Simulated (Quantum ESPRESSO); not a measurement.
**RbBr: band edges, effective masses and transport**

Wanted: the gap, valleys, effective masses and constant-relaxation-time transport of RbBr.

Main program and level: Quantum ESPRESSO 7.5; DFT PBE, scalar-relativistic, plane waves, PseudoDojo norm-conserving pseudopotentials.

The database entry behind the starting cell differs from later determinations by our own check (about 0.5 % short), so it need not match the best structure at ambient conditions.

## 1. Starting point

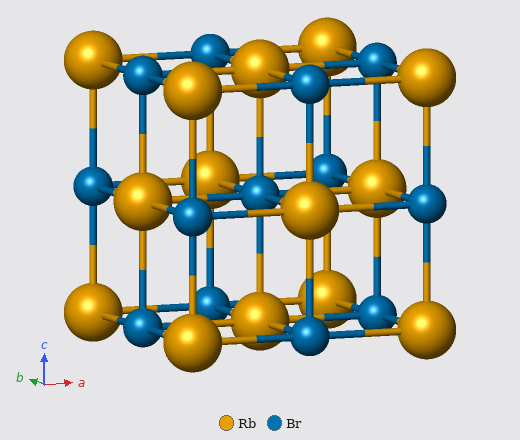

Start, viewed slightly off an axis; rubidium orange, bromine blue. This picture shows the conventional cell, with its axes. Some periodic images of atoms are drawn too.

## 2. A first look on a coarse mesh

A cheap first run: it tells metal from semiconductor and sets the mesh and the occupations of what follows.

Input file probe.in:

```
 &control
    calculation='scf',
    prefix='x',
    outdir='./tmp',
    pseudo_dir='./pseudo',
    tprnfor=.true.,
    tstress=.true.,
    verbosity='high',
 /
 &system
    ibrav=0,
    nat=2,
    ntyp=2,
    ecutwfc=46.0,
    occupations='smearing',
    smearing='gaussian',
    degauss=0.01,
 /
 &electrons
    conv_thr=1.0d-07,
    mixing_beta=0.7,
    electron_maxstep=100,
 /
ATOMIC_SPECIES
 Rb     85.4678  Rb.upf
 Br     79.9040  Br.upf
CELL_PARAMETERS angstrom
     0.000000000    3.427000000    3.427000000
     3.427000000    0.000000000    3.427000000
     3.427000000    3.427000000    0.000000000
ATOMIC_POSITIONS crystal
 Rb     0.000000000   0.000000000   0.000000000
 Br     0.500000000   0.500000000   0.500000000
K_POINTS automatic
 4 4 4 0 0 0
```

Run with:

```
$ OMP_NUM_THREADS=1 mpirun -n 4 pw.x -nk 4 -in probe.in > probe.out
```

The program printed:

```text
Program PWSCF v.7.5

     This program is part of the open-source Quantum ESPRESSO suite
     for quantum simulation of materials; please cite
         "P. Giannozzi et al., J. Phys.:Condens. Matter 21 395502 (2009);
         "P. Giannozzi et al., J. Phys.:Condens. Matter 29 465901 (2017);
         "P. Giannozzi et al., J. Chem. Phys. 152 154105 (2020);
     in publications or presentations arising from this work. More details at

     Message from routine setup:
     using ibrav=0 with symmetry is DISCOURAGED, use correct ibrav instead

     G-vector sticks info
     --------------------
     sticks:   dense  smooth     PW     G-vecs:    dense   smooth      PW
     Sum        1069    1069    313                22995    22995    3647

     Using Slab Decomposition

     bravais-lattice index     =            0
     lattice parameter (alat)  =       9.1586  a.u.
     unit-cell volume          =     543.2114 (a.u.)^3
     number of atoms/cell      =            2
     number of atomic types    =            2
     number of electrons       =        16.00
     number of Kohn-Sham states=           12
     kinetic-energy cutoff     =      46.0000  Ry
     charge density cutoff     =     184.0000  Ry
     scf convergence threshold =      1.0E-07
     mixing beta               =       0.7000
     number of iterations used =            8  plain     mixing
     Exchange-correlation= PBE
                           (   1   4   3   4   0   0   0)

     celldm(1)=   9.158576  celldm(2)=   0.000000  celldm(3)=   0.000000
     celldm(4)=   0.000000  celldm(5)=   0.000000  celldm(6)=   0.000000

     crystal axes: (cart. coord. in units of alat)
               a(1) = (   0.000000   0.707107   0.707107 )
               a(2) = (   0.707107   0.000000   0.707107 )
               a(3) = (   0.707107   0.707107   0.000000 )

     reciprocal axes: (cart. coord. in units 2 pi/alat)
               b(1) = ( -0.707107  0.707107  0.707107 )
               b(2) = (  0.707107 -0.707107  0.707107 )
               b(3) = (  0.707107  0.707107 -0.707107 )

     PseudoPot. # 1 for Rb read from file:
     ./pseudo/Rb.upf
     Pseudo is Norm-conserving + core correction, Zval =  9.0
     Using radial grid of 2296 points,  7 beta functions with:
                l(1) =   0
                l(2) =   0
                l(3) =   1
                l(4) =   1
                l(5) =   2
                l(6) =   2
                l(7) =   3

     PseudoPot. # 2 for Br read from file:
     ./pseudo/Br.upf
     Pseudo is Norm-conserving + core correction, Zval =  7.0
     Using radial grid of 1098 points,  6 beta functions with:
                l(1) =   0
                l(2) =   0
                l(3) =   1
                l(4) =   1
                l(5) =   2
                l(6) =   2

     atomic species   valence    mass     pseudopotential
     Rb                9.00    85.46780     Rb( 1.00)
     Br                7.00    79.90400     Br( 1.00)

     48 Sym. Ops., with inversion, found

                                    s                        frac. trans.

      isym =  1     identity

 cryst.   s( 1) = (     1          0          0      )
                  (     0          1          0      )
                  (     0          0          1      )

 cart.    s( 1) = (  1.0000000 -0.0000000  0.0000000 )
                  ( -0.0000000  1.0000000  0.0000000 )
                  ( -0.0000000  0.0000000  1.0000000 )

      isym =  2     180 deg rotation - cart. axis [0,0,1]

 cryst.   s( 2) = (     0          1         -1      )
                  (     1          0         -1      )
                  (     0          0         -1      )

 cart.    s( 2) = ( -1.0000000  0.0000000  0.0000000 )
                  (  0.0000000 -1.0000000  0.0000000 )
                  (  0.0000000 -0.0000000  1.0000000 )

      isym =  3     180 deg rotation - cart. axis [0,1,0]

 cryst.   s( 3) = (     0         -1          1      )
                  (     0         -1          0      )
                  (     1         -1          0      )

 cart.    s( 3) = ( -1.0000000 -0.0000000 -0.0000000 )
                  (  0.0000000  1.0000000 -0.0000000 )
                  (  0.0000000  0.0000000 -1.0000000 )

      isym =  4     180 deg rotation - cart. axis [1,0,0]

 cryst.   s( 4) = (    -1          0          0      )
                  (    -1          0          1      )
                  (    -1          1          0      )

 cart.    s( 4) = (  1.0000000  0.0000000 -0.0000000 )
                  ( -0.0000000 -1.0000000 -0.0000000 )
                  ( -0.0000000 -0.0000000 -1.0000000 )

      isym =  5     180 deg rotation - cart. axis [1,1,0]

 cryst.   s( 5) = (    -1          0          1      )
[...]
cart.    s( 5) = ( -0.0000000  1.0000000 -0.0000000 )
[...]
isym =  6     180 deg rotation - cart. axis [1,-1,0]

 cryst.   s( 6) = (     0         -1          0      )
[...]
cart.    s( 6) = (  0.0000000 -1.0000000 -0.0000000 )
[...]
isym =  7      90 deg rotation - cart. axis [0,0,-1]

 cryst.   s( 7) = (     0          1          0      )
[...]
cart.    s( 7) = (  0.0000000  1.0000000  0.0000000 )
[...]
isym =  8      90 deg rotation - cart. axis [0,0,1]

 cryst.   s( 8) = (     1          0         -1      )
[...]
cart.    s( 8) = ( -0.0000000 -1.0000000  0.0000000 )
[...]
isym =  9     180 deg rotation - cart. axis [1,0,1]

 cryst.   s( 9) = (    -1          1          0      )
[...]
cart.    s( 9) = (  0.0000000  0.0000000  1.0000000 )
[...]
isym = 10     180 deg rotation - cart. axis [-1,0,1]

 cryst.   s(10) = (     0          0         -1      )
[...]
cart.    s(10) = ( -0.0000000  0.0000000 -1.0000000 )
[...]
isym = 11      90 deg rotation - cart. axis [0,1,0]

 cryst.   s(11) = (     0          0          1      )
[...]
cart.    s(11) = ( -0.0000000 -0.0000000  1.0000000 )
[...]
isym = 12      90 deg rotation - cart. axis [0,-1,0]

 cryst.   s(12) = (     1         -1          0      )
[...]
cart.    s(12) = (  0.0000000 -0.0000000 -1.0000000 )
[...]
isym = 13     180 deg rotation - cart. axis [0,1,1]

 cryst.   s(13) = (     1          0          0      )
[...]
cart.    s(13) = ( -1.0000000  0.0000000 -0.0000000 )
[...]
---- Real-time Memory Report at c_bands before calling an iterative solver
            67 MiB given to the printing process from OS
            27 MiB allocation reported by mallinfo(arena+hblkhd)
------------------
     ethr =  6.98E-08,  avg # of iterations =  2.0

     total energy              =     -85.73264205 Ry
     estimated scf accuracy    <       0.00000034 Ry

     iteration #  6     ecut=    46.00 Ry     beta= 0.70
     Davidson diagonalization with overlap

---- Real-time Memory Report at c_bands before calling an iterative solver
            67 MiB given to the printing process from OS
            28 MiB allocation reported by mallinfo(arena+hblkhd)
------------------
     ethr =  2.10E-09,  avg # of iterations =  3.1

     End of self-consistent calculation

          k = 0.0000 0.0000 0.0000 (  2837 PWs)   bands (ev):

   -23.1552 -10.9131  -7.2263  -7.2263  -7.2263   1.2687   1.2687   1.2687
     5.6330   8.5546   8.5546   8.5547

     occupation numbers
     1.0000   1.0000   1.0000   1.0000   1.0000   1.0000   1.0000   1.0000
     0.0000   0.0000   0.0000   0.0000

          k = 0.1768 0.1768-0.1768 (  2860 PWs)   bands (ev):

   -23.1505 -10.9347  -7.2302  -7.2302  -7.2024   0.7094   1.0843   1.0843
     6.9013   8.4208   9.2754   9.2754

     occupation numbers
     1.0000   1.0000   1.0000   1.0000   1.0000   1.0000   1.0000   1.0000
     0.0000   0.0000   0.0000   0.0000

          k =-0.3536-0.3536 0.3536 (  2884 PWs)   bands (ev):

   -23.1458 -10.9559  -7.2340  -7.2340  -7.1786   0.2824   0.9152   0.9152
     8.0836   8.9893  10.7625  10.7626

     occupation numbers
     1.0000   1.0000   1.0000   1.0000   1.0000   1.0000   1.0000   1.0000
     0.0000   0.0000   0.0000   0.0000

          k = 0.3536 0.0000 0.0000 (  2858 PWs)   bands (ev):

   -23.1490 -10.9149  -7.2620  -7.2620  -7.2251   0.6652   1.1703   1.1703
     6.9883   7.5166   9.8916  10.0294

     occupation numbers
     1.0000   1.0000   1.0000   1.0000   1.0000   1.0000   1.0000   1.0000
     0.0000   0.0000   0.0000   0.0000

          k =-0.1768-0.5303 0.5303 (  2864 PWs)   bands (ev):

   -23.1445 -10.9087  -7.3151  -7.2664  -7.2457   0.6082   0.9199   1.0122
     7.7268   8.5939  10.2641  10.6038

     occupation numbers
     1.0000   1.0000   1.0000   1.0000   1.0000   1.0000   1.0000   1.0000
     0.0000   0.0000   0.0000   0.0000

          k = 0.0000-0.3536 0.3536 (  2854 PWs)   bands (ev):

   -23.1459 -10.9288  -7.3074  -7.2346  -7.1974   0.4945   0.9315   1.0209
     8.0153   8.4401   9.9041  10.0164

     occupation numbers
     1.0000   1.0000   1.0000   1.0000   1.0000   1.0000   1.0000   1.0000
     0.0000   0.0000   0.0000   0.0000

          k =-0.7071 0.0000 0.0000 (  2874 PWs)   bands (ev):

   -23.1431 -10.8598  -7.4083  -7.2983  -7.2983   0.7969   1.1105   1.1105
     6.8841   8.4023  10.4688  10.7118

     occupation numbers
     1.0000   1.0000   1.0000   1.0000   1.0000   1.0000   1.0000   1.0000
     0.0000   0.0000   0.0000   0.0000

          k =-0.7071 0.3536 0.0000 (  2872 PWs)   bands (ev):

   -23.1430 -10.8875  -7.3532  -7.3532  -7.2078   0.7775   0.9219   0.9219
     8.3537   8.3537   9.5362   9.8892

     occupation numbers
     1.0000   1.0000   1.0000   1.0000   1.0000   1.0000   1.0000   1.0000
     0.0000   0.0000   0.0000   0.0000

     the Fermi energy is     2.9634 ev

!    total energy              =     -85.73264226 Ry
     estimated scf accuracy    <       0.00000010 Ry
     smearing contrib. (-TS)   =      -0.00000000 Ry
     internal energy E=F+TS    =     -85.73264226 Ry

     The total energy is F=E-TS. E is the sum of the following terms:
     one-electron contribution =     -19.42178717 Ry
     hartree contribution      =      14.75315693 Ry
     xc contribution           =     -24.44510682 Ry
     ewald contribution        =     -56.61890520 Ry

     convergence has been achieved in   6 iterations

     Forces acting on atoms (cartesian axes, Ry/au):

     atom    1 type  1   force =     0.00000000   -0.00000000    0.00000000
     atom    2 type  2   force =     0.00000000    0.00000000   -0.00000000
     The non-local contrib.  to forces
     atom    1 type  1   force =     0.00000000   -0.00000000   -0.00000000
     atom    2 type  2   force =    -0.00000000    0.00000000   -0.00000000
     The ionic contribution  to forces
     atom    1 type  1   force =     0.00000000    0.00000000    0.00000000
     atom    2 type  2   force =     0.00000000   -0.00000000    0.00000000
     The local contribution  to forces
     atom    1 type  1   force =     0.00000000    0.00000000    0.00000000
     atom    2 type  2   force =    -0.00000000   -0.00000000   -0.00000000
     The core correction contribution to forces
     atom    1 type  1   force =    -0.00000000   -0.00000000    0.00000000
     atom    2 type  2   force =    -0.00000000    0.00000000   -0.00000000
     The Hubbard contrib.    to forces
     atom    1 type  1   force =     0.00000000    0.00000000    0.00000000
     atom    2 type  2   force =     0.00000000    0.00000000    0.00000000
     The SCF correction term to forces
     atom    1 type  1   force =     0.00000000    0.00000000   -0.00000000
     atom    2 type  2   force =     0.00000000   -0.00000000   -0.00000000

     Total force =     0.000000     Total SCF correction =     0.000000

     Computing stress (Cartesian axis) and pressure

          total   stress  (Ry/bohr**3)                   (kbar)     P=        9.59
   0.00006522   0.00000000   0.00000000            9.59        0.00        0.00
   0.00000000   0.00006522   0.00000000            0.00        9.59        0.00
   0.00000000   0.00000000   0.00006522            0.00        0.00        9.59

     kinetic stress (kbar)   4224.58     -0.00      0.00
                               -0.00   4224.58     -0.00
                                0.00     -0.00   4224.58

     local   stress (kbar)   -503.08     -0.00     -0.00
                               -0.00   -503.08     -0.00
                               -0.00     -0.00   -503.08

     nonloc. stress (kbar)   1641.40      0.00      0.00
                                0.00   1641.40      0.00
                                0.00      0.00   1641.40

     hartree stress (kbar)   1331.75      0.00      0.00
                                0.00   1331.75      0.00
                                0.00      0.00   1331.75

     exc-cor stress (kbar)   1692.85      0.00     -0.00
                                0.00   1692.85     -0.00
                               -0.00     -0.00   1692.85

     corecor stress (kbar)  -3266.98     -0.00     -0.00
                               -0.00  -3266.98     -0.00
                               -0.00     -0.00  -3266.98

     ewald   stress (kbar)  -5110.92     -0.00      0.00
                               -0.00  -5110.92      0.00
                                0.00      0.00  -5110.92

     hubbard stress (kbar)      0.00      0.00      0.00
                                0.00      0.00      0.00
                                0.00      0.00      0.00

     DFT-D   stress (kbar)      0.00      0.00      0.00
[...]
XDM     stress (kbar)      0.00      0.00      0.00
[...]
dft-nl  stress (kbar)      0.00      0.00      0.00
                                0.00      0.00      0.00
                                0.00      0.00      0.00

     TS-vdW  stress (kbar)      0.00      0.00      0.00
                                0.00      0.00      0.00
                                0.00      0.00      0.00

     MDB     stress (kbar)      0.00      0.00      0.00
                                0.00      0.00      0.00
                                0.00      0.00      0.00

     3D-RISM stress (kbar)      0.00      0.00      0.00
                                0.00      0.00      0.00
                                0.00      0.00      0.00

     Writing all to output data dir ./tmp/x.save/ :
     XML data file, charge density, pseudopotentials, collected wavefunctions

   JOB DONE.
```

Wall time 2.3 s (4 MPI ranks of Intel Xeon Platinum 8559C (Emerald Rapids), shared host); peak memory 0.08 GiB; 8.3 s of CPU time.

A gap read on the k-mesh alone can miss the band edges.

Numbers from this step:

| Property | Result |
| --- | --- |
| free energy | -1166.4520 eV |
| energy per atom | -583.2260 eV |
| volume per atom | 40.25 Å³ |
| pressure | 0.959 GPa |
| gap on the ground-state mesh | 4.364 eV |

The cell starts near rest (1.0 GPa), and the mesh shows a gap of 4.36 eV.

(Continued in part 2 of 3.)

[Launcher and loader lines and one remark on files are left out of these logs.]

[Logs are printed without paths, hosts, clocks, repeated set-up lines and the standing remarks that a program may print on its own settings, such as how far it seeks lower states.]

[Hosts, paths, dates, database ids (printed as entryN), source tags and the programs' standing remarks are cut or masked in the printed files.]
